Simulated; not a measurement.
# H_i in GaP: formation energy and charge states

An H interstitial, placed at a bond centre next to P (H_i) in GaP (F4̄3m), in a supercell of 54 atoms, by HSE06, at geometries from r²SCAN. Formation energies are given with chemical potentials of the pure elements. Each straight piece belongs to one charge state, whose charge is the slope; dots mark the transition levels.

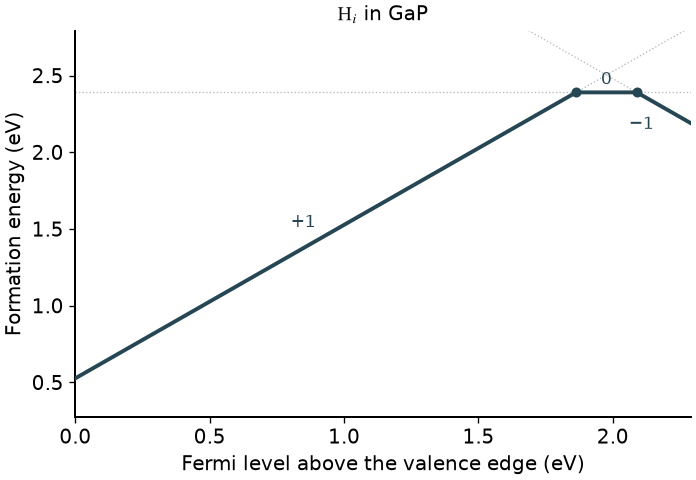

As the Fermi level rises through the gap, the lowest state goes +1 → 0 → −1. The transition levels are ε(+1/0) = 1.86 eV and ε(0/−1) = 2.09 eV above the valence edge.

Charge states from +1 to −1 were run. Only this site was run; in some charge states another one may be lower. Charged states carry corrections for the periodic images and the potential's zero, of up to 0.18 eV. The gap is 2.29 eV in HSE06. H is taken from the pure element. If one of its compounds is more stable under these conditions, the defect costs more, by the same amount in every charge state.

Values given without a source come from calculations.

Wall times in the study that this comes from, which may hold more runs than are used here, on shared hosts:

| run | level | formula | atoms | charge | k-mesh | cutoff | hardware | wall time |
| --- | --- | --- | --- | --- | --- | --- | --- | --- |
| SCF | HSE06 | Ga27P27H | 55 | -1 | 2×2×2 | 420 eV | 1 × NVIDIA GB200 (shared by up to 2 runs) with 32 threads of Arm Neoverse V2 | 24 s |
| SCF and fields at the nuclei | HSE06, spin-polarised | Ga27P27H | 55 | 0 | 2×2×2 | 420 eV | 1 × NVIDIA GB200 (shared by up to 2 runs) with 32 threads of Arm Neoverse V2 | 50 s |
| SCF | HSE06 | Ga27P27H | 55 | +1 | 2×2×2 | 420 eV | 1 × NVIDIA GB200 (shared by up to 2 runs) with 32 threads of Arm Neoverse V2 | 17 s |
| SCF | HSE06 | GaP | 54 | 0 | 2×2×2 | 420 eV | 1 × NVIDIA GB200 (shared by up to 2 runs) with 32 threads of Arm Neoverse V2 | 10 s |
| SCF | HSE06 | GaP | 2 | 0 | 6×6×6 | 420 eV | 1 × NVIDIA GB200 (shared by up to 2 runs) with 32 threads of Arm Neoverse V2 | 2.4 s |
| place-levels (post-processing) | HSE06 | Ga27P27H | 55 | 0 | – | – | 32 threads of Arm Neoverse V2 | 0.18 s |

Each time is that of one step. Some steps read the files of earlier runs, which need not all be listed here.
